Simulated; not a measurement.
# Soft modes of NbN

NbN, cubic, space group Fm3̄m (No. 225), with a = 4.411 Å. Frequencies computed with r²SCAN by density-functional perturbation theory on 4 × 4 × 4 wavevectors (a plane-wave cutoff of 500 eV and 20 × 20 × 20 k-points), at the computed lattice constants.

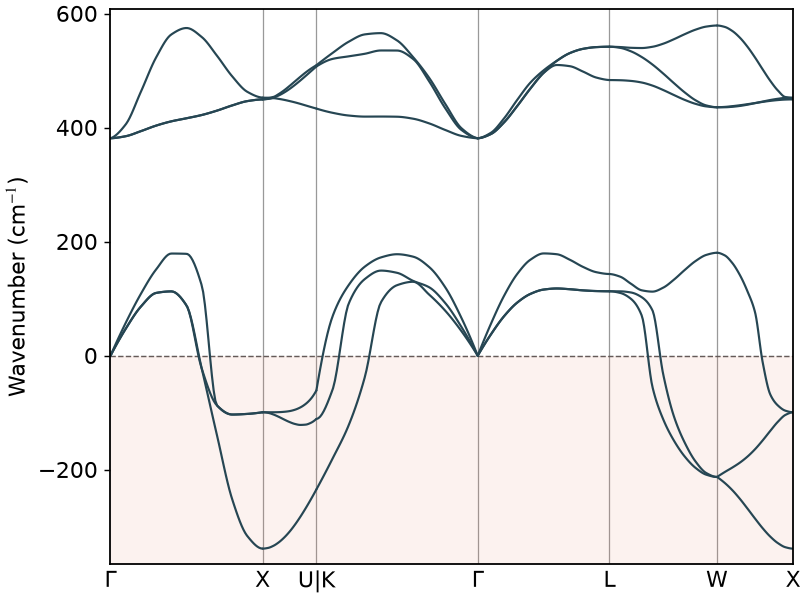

What lies below zero in the plot are imaginary frequencies. Three branches dip below zero; the softest mode has 338i cm⁻¹, at X. In the harmonic approximation the energy therefore falls when the atoms are displaced along that mode, so this structure of NbN isn't a minimum of the energy with r²SCAN. In it Nb has 71 % of the kinetic energy. Interpolated over the whole Brillouin zone, roughly 19 % of the modes are imaginary. Whether the structure survives at higher temperature isn't settled by this: that takes anharmonic calculations.

The run (DFPT phonons, r2SCAN, NbN, 2 atoms, k-mesh 20×20×20, cutoff 500 eV, q-mesh 4×4×4) took 43 min on 4 threads of Arm Neoverse V1, shared host.
